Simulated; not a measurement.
## Single-point calculation of GaN

System: GaN (2 atoms in the cell).
Method: DFT, PBE, plane waves, PAW, no spin polarisation.

The structure derives from an entry of the Crystallography Open Database.

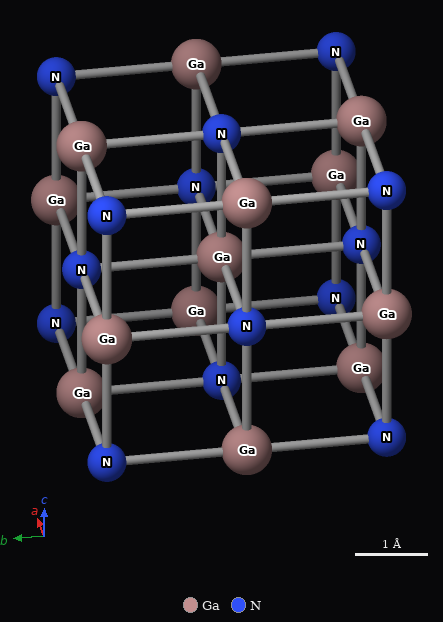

Figure 1. The structure as given in the input (ball-and-stick view of the cell 4 times as large as that of the calculation, set on its symmetry axes, seen at an oblique angle). An atom can appear more than once, as a periodic image. Near neighbours in the periodic cell (some may lie outside the picture): Ga has 6 N at 1.99 Å; N has 6 Ga at 1.99 Å.

## Key numbers

```tsv
quantity	value
outcome	converged
space group (tolerance 0.01 Å)	Fm-3m (225)
electrons treated	18
free energy	−4166.3175 eV
Fermi energy	17.564 eV
gap on the k-point mesh	1.92 eV
pressure	69.11 GPa
largest force (length of the vector)	under 0.001 eV/Å
hardware	4 threads of Arm Neoverse V2, 24 GiB of memory available, shared host
wall time	1.3 s (CPU time 4.6 s)
peak memory	0.35 GiB
```

## Notes

Settings chosen away from the usual ones: kpoints.mp_grid.shift = [0.5, 0.5, 0.5], kpoints.mp_grid.grid = [15, 15, 15]. Warnings of the run: the k-point mesh lowers the symmetry that the run can use. The cell is under a pressure of 69 GPa at this level, so it is not at its equilibrium volume.

## Input
```yaml
crystal:
  lattice:
    - [0.0, 1.9925010849, 1.9925010849]
    - [1.9925010849, 0.0, 1.9925010849]
    - [1.9925010849, 1.9925010849, 0.0]
  atoms:
    - { symbol: Ga, position: [0.5, 0.5, 0.5] }
    - { symbol: "N", position: [0.0, 0.0, 0.0] }
basis:
  ecutwfc: 420
  ecutrho_ratio: 4
kpoints:
  mp_grid: { grid: [15, 15, 15], shift: [0.5, 0.5, 0.5] }
hamiltonian:
  xc: pbe
scf:
  occupations: { method: gaussian, width: 0.05 }
output:
  forces: true
  stress: true
  write_density: true
  write_potential: true
  elf: true
  volumetric_format: npy
```

Launched with:
```bash
dft run input.yaml --threads 4 --pin off --max-ram 8192MiB --backend cpu --events-out ev --progress --plain --runs-dir out
```

## The program's output
```
Warning: crystal.symmetry: narrowed to the stabiliser of the k-point mesh — unitary ops 48 → 12; excluded 36 operations that carry a point of the 15×15×15 mesh (shift [0.5, 0.5, 0.5]) off the mesh (the run samples exactly the mesh kpoints.mp_grid names, as under crystal.symmetry.detect: false, and its converged state has the mesh's symmetry, not the crystal's; ε∞, the Born charges and the force constants of a linear response (`dielectric:` by the response, `phonons.method: dfpt`) are averaged over those of the crystal's operations that the state keeps within a tolerance, where `mesh_tensors`, `unaveraged_element` or `gamma_mean_max_change_ev_ang2` stands beside them; a row that `dielectric.field_direction` solves alone is averaged likewise, with nothing beside; a Γ-centred mesh of equal divisions is mapped onto itself by every operation and keeps the whole group, as does a half-shifted one under kpoints.further_shifts: images)
Engine: dft, aarch64-unknown-linux-gnu
Pseudopotentials: kind: paw
Pseudopotential: Ga, paw, valence charge 13, recommended cutoff 420 eV (normal), Ga.paw
Pseudopotential: N, paw, valence charge 5, recommended cutoff 420 eV (normal), N.paw
Functional definition: PBE
  parameter kappa = 0.804
  parameter beta = 0.06672455060314922
  exchange = pbe_x(kappa = kappa, mu = beta*pi^2/3)
  correlation = pbe_c(beta = beta)
Crystal: 2 atoms, lattice volume = 15.821 Å³
Basis set: ecut = 420 eV, 331 PW (Γ), exchange–correlation on 40×40×40 points (8 copies of the dense FFT grid, shifted against one another)
Bands: 13, of which v1, the nominal top of the filled ones, is band 9 counted from 1 (8 counted from 0)
Symmetry: 12 space group operations
k-points: 344 of 3375
Non-local potential: Ga, projectors of the file, l = 0: 2, l = 1: 2, l = 2: 3, l = 3: 1
Non-local potential: N, projectors of the file, l = 0: 2, l = 1: 2, l = 2: 1
PAW form: soft (Blöchl's): semilocal exchange-correlation on the pseudo side does not see the compensation charge
PAW one-centre angular grid: Ga, 590 points (default); XC on 64 Gauss nodes
PAW one-centre angular grid: N, 110 points (default); XC on 64 Gauss nodes
Initial density: superposition of atomic densities (neutral atoms: chi_scale 0, normalization atom), corrected by the library's trained network
Initial wavefunctions: pseudopotential atomic-orbital guess
Functional: x = pbe(κ = 0.804, μ = 0.2195149727645171), c = pbe(β = 0.06672455060314922)
SCF iter   1: F=—  HF=-4166.317836 eV  |F-HF|=—  |Δ(HF+E_count)|=         —  Δρ=3.35e-3  dr2=1.28e-3  ethr=1.77e-3  ⟨swp⟩=4.2  Hψ=22134  notcnv=0
preconditioner: auto → none  [insulator: Δε(μ)=1.896 eV  Ē_g=21.049 eV  σ=0.050 eV  W_gap=1.00  n_scr=8 (ndim 8)  ℏωp=39.6 eV  f_vac=0.000  D(μ)=0.00/eV (n_scr^D=0)  ε∞_Penn≈4.5]
SCF iter   2: F=—  HF=-4166.317468 eV  |F-HF|=—  |Δ(HF+E_count)|=   3.68e-4  Δρ=1.16e-3  dr2=7.32e-5  ethr=7.12e-6  ⟨swp⟩=2.6  Hψ=9874  notcnv=0
SCF iter   3: F=—  HF=-4166.317497 eV  |F-HF|=—  |Δ(HF+E_count)|=   2.85e-5  Δρ=5.39e-4  dr2=1.53e-5  ethr=4.07e-7  ⟨swp⟩=2.1  Hψ=7522  notcnv=0
SCF iter   4: F=—  HF=-4166.317511 eV  |F-HF|=—  |Δ(HF+E_count)|=   1.44e-5  Δρ=8.94e-5  dr2=9.66e-7  ethr=8.49e-8  ⟨swp⟩=3.0  Hψ=7762  notcnv=0
iter 5 did not close the SCF: its close was put off for the readings that it lacked (scf_convergence_deferred on its scf_iter line)
SCF iter   5: F=-4166.317511 eV  HF=-4166.317511 eV  |F-HF|=8.43e-9  |Δ(HF+E_count)|=   4.78e-7  Δρ=2.92e-5  dr2=5.77e-8  ethr=5.37e-9  ⟨swp⟩=2.0  Hψ=7296  notcnv=0
SCF iter   6: F=-4166.317511 eV  HF=-4166.317511 eV  |F-HF|=9.00e-11  |Δ(HF+E_count)|=   2.18e-8  Δρ=3.28e-6  dr2=1.14e-9  ethr=3.20e-10  ⟨swp⟩=4.6  Hψ=23360  notcnv=0
SCF 1 converged in 6 iterations: F = -4166.317511 eV  dr2 = 1.14e-9
  greatest PAW one-centre occupation: 0.998 electrons in one spin orbital (limit 2), on the Ga atom at site 0 (counted from 0), in its partial waves of l = 2
```

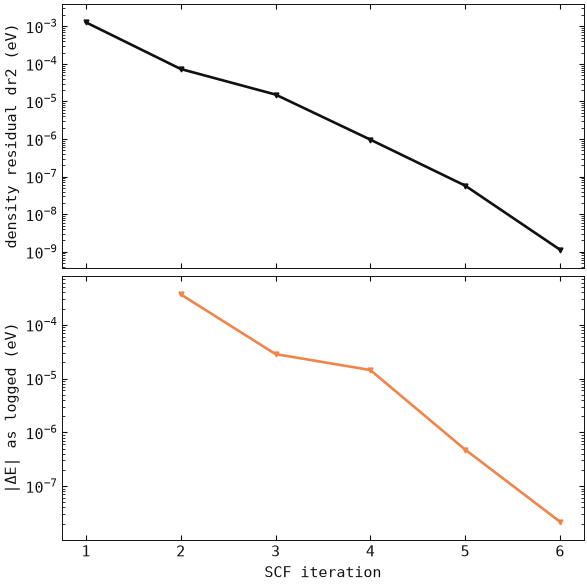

Figure 2. Convergence of the self-consistent field: density residual dr2 and size of the energy change against the SCF iteration. The residual falls at every step.

```
SCF converged after 6 iterations
Free energy (F): -4166.317511 eV
Harris-Foulkes:  -4166.317511 eV  (|F-HF|=9.00e-11)
Internal energy: -4166.317511 eV  (E = F + TS)
E sigma→0 (E₀):  -4166.317511 eV
Fermi energy:    17.563731 eV
--- Per-component energies (eV) ---
  E_band       = 103.112446
  E_kinetic    = 257.518490
  E_local      = -1515.932892  (includes V_loc(G=0)·N_el)
  E_nonlocal   = 478.815851
  E_hartree    = 732.368264
  E_xc         = -131.691342
  E_vxc        = -138.261889  (∫ρ·V_xc dr)
  E_paw        = -2124.425221  (= ΣΔE_a)
  E_vpaw       = -443.762325  (= ΣTr[D̂ρ^β])
  E_aug_tail   = 0.000106  (compensation charges beyond the density's cutoff)
  E_ewald      = -1862.970766
  E_smearing   = -0.000000  (= −TS)
  E_closure    = 0.000000  (closes the sum)
  Σ components = -4166.317511   (vs F -4166.317511, Δ=0.00e0)
--- Forces (eV/Å), atoms counted from 1 ---
  atom   1  Ga     0.00000000     0.00000000    -0.00000000
  atom   2  N     -0.00000000    -0.00000000     0.00000000
  max |Σ_I F_I| component: 2.50e-29 eV/Å
--- Stress (GPa, compression-positive) ---
       69.107093      -0.000061      -0.000061
       -0.000061      69.107093      -0.000061
       -0.000061      -0.000061      69.107093
  P = ⅓ Tr σ = 69.1071 GPa (691.071 kbar)
--- Band table (eV; the first three rows and the last of 344) ---
  k-point 0: bands = ["-2.6116", "2.4902", "2.4944", "2.4944", "2.6378", "2.6378", "15.7064", "15.8472", "15.8472", "21.1365", "31.5888", "32.2295", "32.2295"]
  k-point 1: bands = ["-2.4747", "2.4795", "2.5036", "2.5049", "2.6085", "2.6363", "15.1243", "15.7317", "15.9498", "21.6212", "30.2276", "31.7210", "32.3134"]
  k-point 2: bands = ["-2.1374", "2.4549", "2.4978", "2.5015", "2.5888", "2.6395", "13.8733", "15.7160", "16.0760", "22.4304", "28.7041", "30.9346", "31.3787"]
  k-point 343: bands = ["1.2882", "1.9774", "2.1983", "2.1983", "2.8521", "2.8521", "7.4236", "16.4483", "16.4483", "22.0577", "26.7584", "26.7584", "28.5247"]
```

## File rho_z.tsv
```
# z_ang	rho[e/angstrom^3]
# format = dft-planar-average/11
# lattice	0.000000000	1.992501085	1.992501085
# lattice	1.992501085	0.000000000	1.992501085
# lattice	1.992501085	1.992501085	0.000000000
# sites	2
# site	31	1.992501085	1.992501085	1.992501085
# site	7	0.000000000	0.000000000	0.000000000
0.000000	8.785972e-1
0.140891	8.634248e-1
0.281782	8.170640e-1
0.422673	7.466534e-1
0.563564	6.784562e-1
0.704456	6.603169e-1
0.845347	7.673161e-1
0.986238	1.096655e0
1.127129	1.681455e0
1.268020	2.321699e0
1.408911	2.610320e0
1.549802	2.321699e0
1.690693	1.681455e0
1.831584	1.096655e0
1.972475	7.673161e-1
2.113367	6.603169e-1
2.254258	6.784562e-1
2.395149	7.466534e-1
2.536040	8.170640e-1
2.676931	8.634248e-1
```

## File v_z.tsv
```
# z_ang	v_es[eV]	v_tot[eV]
# format = dft-planar-average/11
# xc	pbe
# density_cutoff_ev	1680
# datasets	Ga=:simpson_from_first_knot:soft	N=:simpson_from_first_knot:soft
# lattice	0.000000000	1.992501085	1.992501085
# lattice	1.992501085	0.000000000	1.992501085
# lattice	1.992501085	1.992501085	0.000000000
# sites	2
# site	31	1.992501085	1.992501085	1.992501085
# site	7	0.000000000	0.000000000	0.000000000
0.000000	6.363788e0	-7.097643e0
0.140891	6.593537e0	-6.841853e0
0.281782	7.113495e0	-6.243331e0
0.422673	7.670798e0	-5.558207e0
0.563564	8.162194e0	-4.921485e0
0.704456	8.498759e0	-4.476296e0
0.845347	8.507147e0	-4.415325e0
0.986238	8.107626e0	-4.799004e0
1.127129	7.609725e0	-5.300913e0
1.268020	7.302280e0	-5.619856e0
1.408911	7.195274e0	-5.732497e0
1.549802	7.302280e0	-5.619856e0
1.690693	7.609725e0	-5.300913e0
1.831584	8.107626e0	-4.799004e0
1.972475	8.507147e0	-4.415325e0
2.113367	8.498759e0	-4.476296e0
2.254258	8.162194e0	-4.921485e0
2.395149	7.670798e0	-5.558207e0
2.536040	7.113495e0	-6.243331e0
2.676931	6.593537e0	-6.841853e0
```

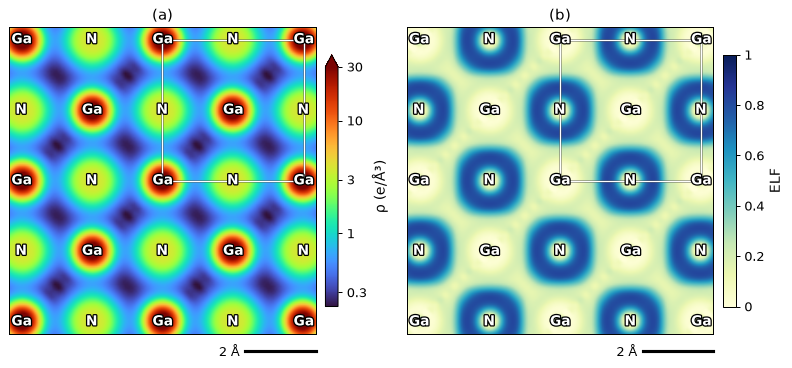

Figure 3. (a) valence electron density; (b) ELF on the (001) plane of the conventional cell. Ga–N (1.99 Å): the density is about 0.66 e/Å³ at the midpoint; the ELF is about 0.40 at the midpoint. Away from the nuclei the density in this plane falls to 0.22 e/Å³ at its lowest. In a PAW calculation such maps are meaningful between the atoms, not at the nuclei.

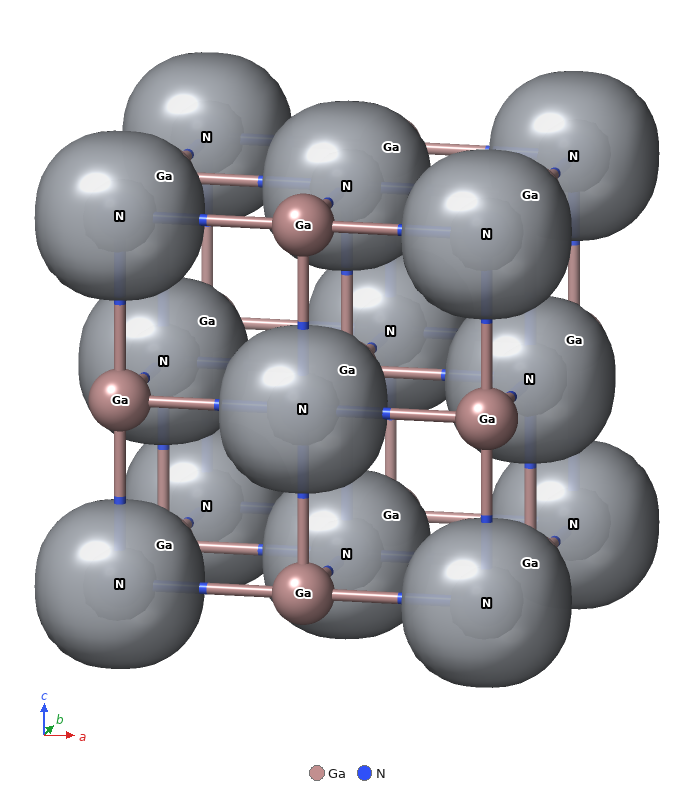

Figure 4. Isosurface of the electron localisation function at 0.6 (grey), seen slightly off an axis. Core shells and regions of very low density are left out. Sticks mark near contacts. The outline is the cell set on symmetry axes. Profiles from the grid: Ga–N (1.99 Å): the ELF is about 0.40 at the midpoint.
